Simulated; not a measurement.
## EuZn2As2: parallel and opposed starts

Does EuZn2As2 prefer parallel or opposed moments?

Calculated with an electronic-structure code; PBE with U = 3.6 eV on Eu f; plane-wave spin-polarised DFT, collinear, default PAW files, self-consistent single point.

**Measured values to reproduce.**

“Canted antiferromagnetic order in EuZn2As2 single crystals” (2022, pmc:9427830) reports for EuZn2As2, trigonal, by VSM magnetization (single crystal from Sn flux, 2 K): moment (saturation moment per Eu) 7 μB [field-saturated moment, given as a rounded value matching the Eu2+ expectation].

## (1) Set-up

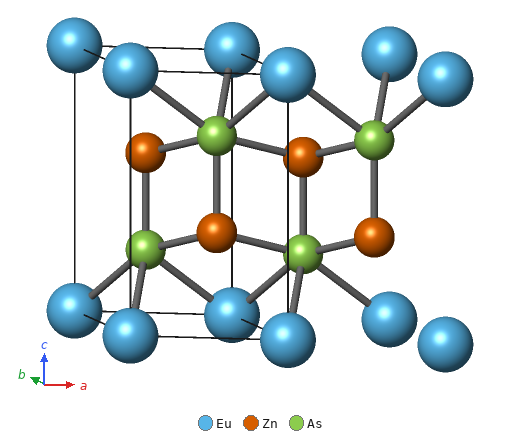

The starting structure, seen slightly off an axis (europium blue, zinc orange, arsenic green). 2×1×1 cells are drawn. Bonds to atoms that aren't drawn are left out. Some periodic images of atoms are drawn too.

## (2) Order 1, typed as ferro +

The first start has every moment pointing the same way.

input.yaml reads:

```yaml
crystal:
  lattice:
    - [4.2070070711, 0.0, 0.0]
    - [-2.1035035355, 3.6433749974, 0.0]
    - [0.0, 0.0, 7.0875974526]
  atoms:
    - { symbol: Eu, position: [0.0, 0.0, 0.0], spin: 7.0 }
    - { symbol: Zn, position: [0.66666667, 0.33333333, 0.36750673] }
    - { symbol: Zn, position: [0.33333333, 0.66666667, 0.63249327] }
    - { symbol: As, position: [0.66666667, 0.33333333, 0.73305313] }
    - { symbol: As, position: [0.33333333, 0.66666667, 0.26694687] }
magnetization:
  spin_polarized: true
kpoints:
  mp_grid: { grid: [10, 10, 6] }
hamiltonian:
  xc: pbe
  hubbard:
    sites: [{ species: Eu, l: f, u_eff: 3.6 }]
    projectors: ortho-atomic
scf:
  occupations: { method: fermi_dirac, width: 0.15 }
  lower_state_search: "off"
checkpoint:
  write: ground.run
  compress: false
  write_wavefunctions: false
  write_every: 100000
```

Run with:

```console
$ dft run input.yaml --threads 4 --pin off --max-ram 8192MiB --backend cpu --events-out ev --progress --plain --runs-dir out
```

Numbers of over 12 decimals in the logs are rounded to 6 here.

The log of the run:

```text
band count auto-derived: 48, from the close of a first SCF at 47 (N_el = 71.0; filled up to band 36; 47 by the electrons, moments and atoms)
Engine: dft, aarch64-unknown-linux-gnu
Pseudopotentials: kind: paw
Pseudopotential: Eu, paw, valence charge 17, recommended cutoff 420 eV (normal), Eu.paw
Pseudopotential: Zn, paw, valence charge 12, recommended cutoff 420 eV (normal), Zn.paw
Pseudopotential: As, paw, valence charge 15, recommended cutoff 420 eV (normal), As.paw
Functional definition: PBE
  parameter kappa = 0.804
  parameter beta = 0.066725
  exchange = pbe_x(kappa = kappa, mu = beta*pi^2/3)
  correlation = pbe_c(beta = beta)
Crystal: 5 atoms, lattice volume = 108.637 Å³
Basis set: ecut = 420 eV, 2081 PW (Γ)
Bands: 47, of which v1, the nominal top of the filled ones, is band 36 counted from 1 (35 counted from 0)
Symmetry: 12 space group operations
Space group: P-3m1 (ITA 164), of the structure as read, at distance tolerance 4.8e-5 Å
Magnetic group: BNS 164.85 (UNI 1315), of the structure as read, at distance tolerance 4.8e-5 Å
k-points: 72 of 600
Non-local potential: Eu, projectors of the file, l = 0: 3, l = 1: 2, l = 2: 2, l = 3: 3
Non-local potential: Zn, projectors of the file, l = 0: 2, l = 1: 2, l = 2: 3, l = 3: 1
Non-local potential: As, projectors of the file, l = 0: 2, l = 1: 2, l = 2: 3, l = 3: 1
PAW form: soft (Blöchl's): semilocal exchange-correlation on the pseudo side does not see the compensation charge
PAW one-centre angular grid: Eu, 590 points (default); XC on 64 Gauss nodes
PAW one-centre angular grid: Zn, 590 points (default); XC on 64 Gauss nodes
PAW one-centre angular grid: As, 590 points (default); XC on 64 Gauss nodes
Initial density: superposition of atomic densities (chi_scale 0.1, normalization cell)
Starting moments: Σ|m| = 7 μB on 1 of 5 sites
Initial wavefunctions: pseudopotential atomic-orbital guess
Functional: x = pbe(κ = 0.804, μ = 0.219515), c = pbe(β = 0.066725)
SCF iter   1: F=—  HF=-25119.415542 eV  |F-HF|=—  |Δ(HF+E_count)|=         —  Δρ=1.99e-1 (↑1.99e-1 ↓1.49e-1)  dr2=8.49e0  dr2_m=2.96e1  M=7.035 μB ∫|m|=7.612 μB  β_m=1.00  ethr=3.10e-3  ⟨swp⟩=6.0  Hψ=26627  notcnv=0
preconditioner: auto → Kerker (q_TF=auto, 2.542 Å⁻¹)  [metal: Δε(μ)=0.074 eV  Ē_g=9.926 eV  σ=0.150 eV  W_gap=0.12  n_scr=34 (ndim 8)  ℏωp=24.9 eV  f_vac=0.010  D(μ)=0.32/eV (n_scr^D=0)]
spin=Collinear: Kerker preconditioning applied to the charge; magnetization (m = ρ↑ − ρ↓) channel mixes plain (no charge-response kernel on spin).
SCF iter   2: F=—  HF=-25111.772593 eV  |F-HF|=—  |Δ(HF+E_count)|=    7.64e0  Δρ=3.87e-2 (↑3.87e-2 ↓2.01e-2)  dr2=3.43e0  dr2_m=6.22e-1  M=7.004 μB ∫|m|=7.360 μB  β_m=1.00  ethr=3.10e-3  ⟨swp⟩=3.5  Hψ=18981  notcnv=0  defer=18
SCF iter   3: F=—  HF=-25113.787189 eV  |F-HF|=—  |Δ(HF+E_count)|=    2.01e0  Δρ=9.26e-3 (↑9.26e-3 ↓7.79e-3)  dr2=9.68e-1  dr2_m=3.98e-3  M=6.997 μB ∫|m|=7.247 μB  β_m=1.00  ethr=3.10e-3  ⟨swp⟩=3.6  Hψ=15267  notcnv=0  defer=144
SCF iter   4: F=—  HF=-25116.427797 eV  |F-HF|=—  |Δ(HF+E_count)|=    2.64e0  Δρ=7.52e-3 (↑7.52e-3 ↓3.43e-3)  dr2=7.53e-2  dr2_m=1.54e-2  M=6.986 μB ∫|m|=7.194 μB  β_m=0.30  ethr=1.36e-3  ⟨swp⟩=3.6  Hψ=16583  notcnv=0  defer=298
SCF iter   5: F=—  HF=-25118.605910 eV  |F-HF|=—  |Δ(HF+E_count)|=    2.18e0  Δρ=4.76e-3 (↑2.04e-3 ↓4.76e-3)  dr2=5.32e-2  dr2_m=5.56e-3  M=6.992 μB ∫|m|=7.199 μB  β_m=1.00  ethr=1.06e-4  ⟨swp⟩=2.5  Hψ=14999  notcnv=0  defer=323
SCF iter   6: F=—  HF=-25119.312762 eV  |F-HF|=—  |Δ(HF+E_count)|=   7.07e-1  Δρ=3.18e-3 (↑3.18e-3 ↓2.40e-3)  dr2=2.46e-2  dr2_m=3.74e-3  M=6.987 μB ∫|m|=7.177 μB  β_m=0.30  ethr=7.50e-5  ⟨swp⟩=2.7  Hψ=13036  notcnv=0  defer=323
SCF iter   7: F=—  HF=-25119.733827 eV  |F-HF|=—  |Δ(HF+E_count)|=   4.21e-1  Δρ=6.22e-3 (↑6.22e-3 ↓1.51e-3)  dr2=2.97e-2  dr2_m=1.36e-2  M=6.976 μB ∫|m|=7.146 μB  β_m=0.30  ethr=3.46e-5  ⟨swp⟩=2.6  Hψ=14181  notcnv=0  defer=350
SCF iter   8: F=—  HF=-25119.871046 eV  |F-HF|=—  |Δ(HF+E_count)|=   1.37e-1  Δρ=1.63e-3 (↑1.44e-3 ↓1.63e-3)  dr2=3.22e-3  dr2_m=1.36e-3  M=6.985 μB ∫|m|=7.169 μB  β_m=1.00  ethr=3.46e-5  ⟨swp⟩=2.3  Hψ=10697  notcnv=0  defer=359
SCF iter   9: F=—  HF=-25119.948832 eV  |F-HF|=—  |Δ(HF+E_count)|=   7.78e-2  Δρ=1.98e-3 (↑1.98e-3 ↓7.01e-4)  dr2=4.33e-3  dr2_m=1.21e-3  M=6.982 μB ∫|m|=7.162 μB  β_m=0.30  ethr=4.54e-6  ⟨swp⟩=2.4  Hψ=14036  notcnv=0  defer=363
SCF iter  10: F=—  HF=-25119.979483 eV  |F-HF|=—  |Δ(HF+E_count)|=   3.07e-2  Δρ=7.46e-4 (↑7.46e-4 ↓4.86e-4)  dr2=5.01e-4  dr2_m=2.56e-4  M=6.985 μB ∫|m|=7.169 μB  β_m=1.00  ethr=4.54e-6  ⟨swp⟩=2.2  Hψ=11005  notcnv=0  defer=362
[...]
spin-set hold released at iteration 12 (settled: charge residual and site-moment steps within their bounds): the magnetisation degrees of freedom join the quasi-Newton model from the next iteration; the mixer history was flushed
[...]
SCF iter  14: F=—  HF=-25120.011137 eV  |F-HF|=—  |Δ(HF+E_count)|=   3.88e-3  Δρ=7.71e-5 (↑4.07e-5 ↓7.71e-5)  dr2=5.62e-6  dr2_m=2.19e-6  M=6.986 μB ∫|m|=7.171 μB  β_m=0.65  ethr=2.38e-8  ⟨swp⟩=3.4  Hψ=15397  notcnv=0  defer=357
SCF iter  15: F=—  HF=-25120.011147 eV  |F-HF|=—  |Δ(HF+E_count)|=   1.03e-5  Δρ=1.48e-4 (↑1.48e-4 ↓3.46e-5)  dr2=1.68e-5  dr2_m=7.63e-6  M=6.985 μB ∫|m|=7.170 μB  β_m=0.61  ethr=7.91e-9  ⟨swp⟩=2.1  Hψ=11605  notcnv=0  defer=357
SCF iter  16: F=—  HF=-25120.011145 eV  |F-HF|=—  |Δ(HF+E_count)|=   2.85e-6  Δρ=5.13e-5 (↑5.13e-5 ↓1.71e-5)  dr2=2.50e-6  dr2_m=9.80e-7  M=6.986 μB ∫|m|=7.170 μB  β_m=0.80  ethr=7.91e-9  ⟨swp⟩=2.0  Hψ=9481  notcnv=0  defer=357
SCF iter  17: F=—  HF=-25120.011144 eV  |F-HF|=—  |Δ(HF+E_count)|=   1.19e-7  Δρ=1.43e-5 (↑1.43e-5 ↓7.21e-6)  dr2=3.54e-7  dr2_m=6.54e-8  M=6.986 μB ∫|m|=7.170 μB  β_m=0.68  ethr=3.53e-9  ⟨swp⟩=2.0  Hψ=11475  notcnv=0  defer=357
SCF iter  18: F=—  HF=-25120.011144 eV  |F-HF|=—  |Δ(HF+E_count)|=   9.45e-8  Δρ=3.71e-6 (↑3.71e-6 ↓3.52e-6)  dr2=1.02e-7  dr2_m=7.95e-10  M=6.986 μB ∫|m|=7.170 μB  β_m=0.84  ethr=4.99e-10  ⟨swp⟩=2.2  Hψ=11505  notcnv=0  defer=357
SCF iter  19: F=-25120.011144 eV  HF=-25120.011144 eV  |F-HF|=7.78e-8  |Δ(HF+E_count)|=   6.95e-8  Δρ=4.08e-6 (↑4.08e-6 ↓3.93e-6)  dr2=6.62e-8  dr2_m=4.37e-10  M=6.986 μB ∫|m|=7.170 μB  ethr=1.41e-10  ⟨swp⟩=7.9  Hψ=23734  notcnv=0
SCF 1, on 47 bands, converged in 19 iterations: F = -25120.011144 eV; the run's SCF on all bands comes behind
  greatest PAW one-centre occupation: 1.000 electrons in one spin orbital (limit 2), on the Eu atom at site 0 (counted from 0), in its partial waves of l = 0
The result of the SCF on 47 bands, without forces or a stress, told ahead of the SCF on all bands, whose result is the run's:
SCF converged after 19 iterations
Magnetization: 6.9856 μB (38.9928 up, 32.0072 down)
Absolute magnetization: 7.1699 μB (∫|ρ↑−ρ↓|, with the PAW one-centre terms)
Spin contamination: 0.0315 ħ² per cell (⟨S²⟩ above its minimum at these occupations)
Per-site moments (μB) at R_I (Å): [(6.863052, 1.270028), (-0.00432622, 1.044172), (-0.00432622, 1.044172), (-0.027002, 1.044172), (-0.027002, 1.044172)]
Free energy (F): -25120.011144 eV
Harris-Foulkes:  -25120.011144 eV  (|F-HF|=7.78e-8)
Internal energy: -25119.978567 eV  (E = F + TS)
E sigma→0 (E₀):  -25119.994856 eV
Entropy (-TS):   -0.032577 eV (-6.515 meV/atom)
Fermi energy:    10.773499 eV
--- Per-component energies (eV) ---
  E_band       = -373.198659
  E_kinetic    = 822.201944
  E_local      = -8776.020323  (includes V_loc(G=0)·N_el)
  E_nonlocal   = 362.645444
  E_hartree    = 4125.330246
  E_xc         = -611.718075
  E_vxc        = -467.680123  (∫ρ·V_xc dr)
  E_hubbard    = 0.170571  (on-site DFT+U / exact-exchange correction)
  E_vhub       = -12.140005  (the Hubbard potential's part of the band-sum identity)
  E_paw        = -13715.240637  (= ΣΔE_a)
  E_vpaw       = -552.882053  (= ΣTr[D̂ρ^β])
  E_aug_tail   = -0.000645  (compensation charges beyond the density's cutoff)
  E_ewald      = -7327.347093
  E_smearing   = -0.032577  (= −TS)
  E_closure    = 0.000000  (closes the sum)
  Σ components = -25120.011144   (vs F -25120.011144, Δ=0.00e0)
--- Band table (eV; the first three rows and the last of 144) ---
  k-point 0 ↑: bands = [... 32 lower, 9.5767, 9.6631, 9.6631, 9.7402, 10.6462, 10.8615, 10.8615, 11.1357, ... 7 higher]
  k-point 1 ↑: bands = [... 32 lower, 9.5667, 9.6643, 9.6643, 9.7402, 10.1155, 10.6929, 10.6929, 10.8815, ... 7 higher]
  k-point 2 ↑: bands = [... 32 lower, 9.5505, 9.6664, 9.6664, 9.7402, 9.7911, 10.3802, 10.3802, 10.7604, ... 7 higher]
  k-point 71 ↓: bands = [... 32 lower, 12.5522, 12.6783, 14.6202, 14.9133, 14.9991, 15.4333, 16.2391, 16.6887, ... 7 higher]
Bands: 48, of which v1, the nominal top of the filled ones, is band 36 counted from 1 (35 counted from 0)
Initial density: handed on by an earlier stage of this run
Starting moments: Σ|m| = 7 μB on 1 of 5 sites; this step starts from the density that it was given
iter 1 solved again at ethr=2.04e-7 eV; its pass at ethr=3.10e-3 eV (dr2=1.45e-4 eV) is discarded
SCF iter   1: F=—  HF=-25120.011144 eV  |F-HF|=—  |Δ(HF+E_count)|=         —  Δρ=4.03e-6 (↑4.03e-6 ↓3.94e-6)  dr2=6.74e-8  dr2_m=3.57e-10  M=6.986 μB ∫|m|=7.170 μB  β_m=0.30  ethr=2.04e-7  ⟨swp⟩=3.5  Hψ=46306  notcnv=0
eigensolver tolerance schedule: the retry pair's looser diagonalisation over-reported the residual by 2149.46 of it (diagonalisation noise at 0.16 of the residual, at the tolerance the schedule requests for it); recorded, not acted on — ethr = c·dr2/N_el stays at c = 1.0e-1
preconditioner: auto → Kerker (q_TF=auto, 2.542 Å⁻¹)  [metal: Δε(μ)=0.018 eV  Ē_g=11.770 eV  σ=0.150 eV  W_gap=0.03  n_scr=34 (ndim 8)  ℏωp=24.9 eV  f_vac=0.028  D(μ)=0.33/eV (n_scr^D=0)]
spin=Collinear: Kerker preconditioning applied to the charge; magnetization (m = ρ↑ − ρ↓) channel mixes plain (no charge-response kernel on spin).
SCF iter   2: F=—  HF=-25120.011144 eV  |F-HF|=—  |Δ(HF+E_count)|=   7.98e-8  Δρ=1.55e-6 (↑1.50e-6 ↓1.55e-6)  dr2=2.85e-8  dr2_m=2.37e-11  M=6.986 μB ∫|m|=7.170 μB  β_m=0.35  ethr=9.49e-11  ⟨swp⟩=7.2  Hψ=27123  notcnv=0
SCF iter   3: F=-25120.011144 eV  HF=-25120.011144 eV  |F-HF|=7.28e-12  |Δ(HF+E_count)|=   2.54e-9  Δρ=1.18e-6 (↑1.13e-6 ↓1.18e-6)  dr2=1.96e-8  dr2_m=1.86e-11  M=6.986 μB ∫|m|=7.170 μB  ethr=4.02e-11  ⟨swp⟩=1.4  Hψ=14801  notcnv=0
SCF 2 converged in 3 iterations: F = -25120.011144 eV  dr2 = 1.96e-8
SCF converged after 22 iterations (19 of them on 47 bands)
Magnetization: 6.9856 μB (38.9928 up, 32.0072 down)
Absolute magnetization: 7.1699 μB (∫|ρ↑−ρ↓|, with the PAW one-centre terms)
Spin contamination: 0.0315 ħ² per cell (⟨S²⟩ above its minimum at these occupations)
Per-site moments (μB) at R_I (Å): [(6.863056, 1.270028), (-0.00432612, 1.044172), (-0.00432612, 1.044172), (-0.027002, 1.044172), (-0.027002, 1.044172)]
Free energy (F): -25120.011144 eV
Harris-Foulkes:  -25120.011144 eV  (|F-HF|=7.28e-12)
Internal energy: -25119.978568 eV  (E = F + TS)
E sigma→0 (E₀):  -25119.994856 eV
Entropy (-TS):   -0.032576 eV (-6.515 meV/atom)
Fermi energy:    10.773468 eV
--- Per-component energies (eV) ---
  E_band       = -373.206773
  E_kinetic    = 822.200825
  E_local      = -8776.034578  (includes V_loc(G=0)·N_el)
  E_nonlocal   = 362.646390
  E_hartree    = 4125.342099
  E_xc         = -611.717592
  E_vxc        = -467.679446  (∫ρ·V_xc dr)
  E_hubbard    = 0.170565  (on-site DFT+U / exact-exchange correction)
  E_vhub       = -12.140007  (the Hubbard potential's part of the band-sum identity)
  E_paw        = -13715.238541  (= ΣΔE_a)
  E_vpaw       = -552.884467  (= ΣTr[D̂ρ^β])
  E_aug_tail   = -0.000645  (compensation charges beyond the density's cutoff)
  E_ewald      = -7327.347093
  E_smearing   = -0.032576  (= −TS)
  E_closure    = -0.000000  (closes the sum)
  Σ components = -25120.011144   (vs F -25120.011144, Δ=0.00e0)
--- Band table (eV; the first three rows and the last of 144) ---
  k-point 0 ↑: bands = [... 32 lower, 9.5766, 9.6631, 9.6631, 9.7402, 10.6462, 10.8615, 10.8615, 11.1357, ... 8 higher]
  k-point 1 ↑: bands = [... 32 lower, 9.5667, 9.6642, 9.6642, 9.7402, 10.1155, 10.6928, 10.6928, 10.8814, ... 8 higher]
  k-point 2 ↑: bands = [... 32 lower, 9.5505, 9.6663, 9.6663, 9.7402, 9.7911, 10.3802, 10.3802, 10.7604, ... 8 higher]
  k-point 71 ↓: bands = [... 32 lower, 12.5521, 12.6783, 14.6202, 14.9133, 14.9991, 15.4333, 16.2391, 16.6887, ... 8 higher]
Occupation matrices written to <dir>
```

Wall time 27 s (4 threads of Arm Neoverse V2, shared host); peak memory 0.93 GiB; 1.7 min of CPU time.

Site moment by atom:

| atom | site moment (μB) |
| --- | --- |
| Eu1 | 6.86 |
| Zn2 | 0.00 |
| Zn3 | 0.00 |
| As4 | -0.03 |
| As5 | -0.03 |

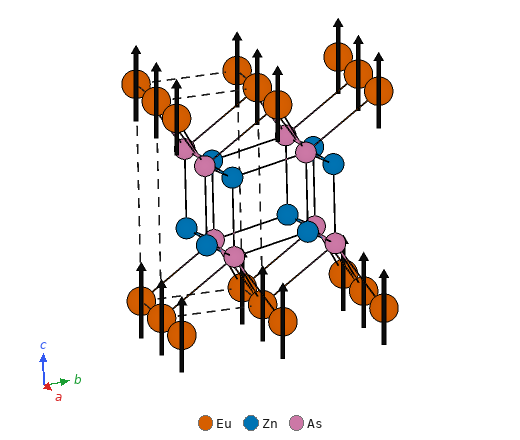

Site moment as arrows, the longest 6.86 μB. Up and down stand for the sign. Arrows give size and sign along the axis of quantisation, drawn up and down the page. Bonds to atoms that aren't drawn are left out. 2×2×1 cells are drawn. Some periodic images of atoms are drawn too.

The run ends ferromagnetic, with moments up to 6.86 μB.

(Part 1 of 2 ends here.)

[Logs and program files are shortened in this print: banners, set-up blocks, solver, clock and traceback lines can be left out without a mark of their own.]

[Logs are printed without paths, hosts, clocks, repeated set-up lines and the standing remarks that a program may print on its own settings, such as how far it seeks lower states.]

[Hosts, paths, dates, database ids (printed as entryN), source tags and the programs' standing remarks are cut or masked in the printed files.]

[Where a cell is said to come from a database of computed structures, the database is the Materials Project.]
